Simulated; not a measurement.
# Cs₂Hg₃S₄ seen along its three axes

Cs₂Hg₃S₄ (space group Ibam, No. 72); a = 6.456 Å, b = 11.958 Å and c = 14.646 Å. Cell and atoms were relaxed with PBE.

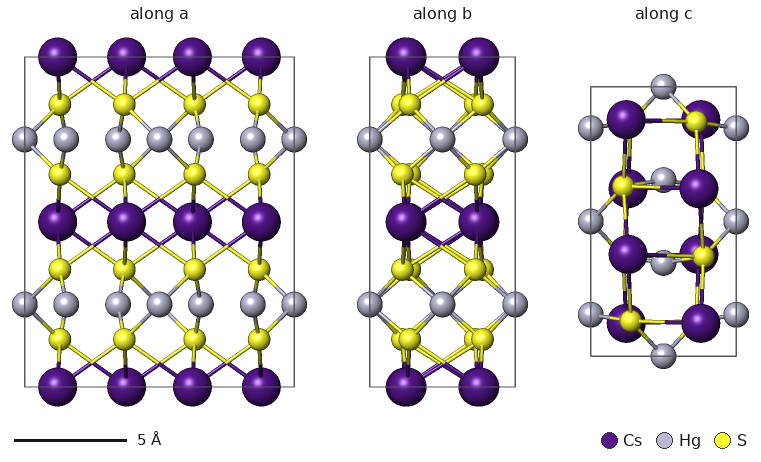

All three outlines are rectangles: b and c (11.96 by 14.65 Å) down a, a and c (6.46 by 14.65 Å) down b and a and b (6.46 by 11.96 Å) down c.

Atoms that lie behind one another merge in such a view: the 48 balls drawn show at 42 places down a, 34 places down b and 26 places down c.

Whether Cs₂Hg₃S₄ takes this structure at room conditions isn't tested here.

Measured cost: 49 s on 4 threads of AMD EPYC 9R45 (Zen 5), shared host (cell relaxation, PBE, Cs2Hg3S4, 18 atoms, k-mesh 5×5×5, cutoff 420 eV).
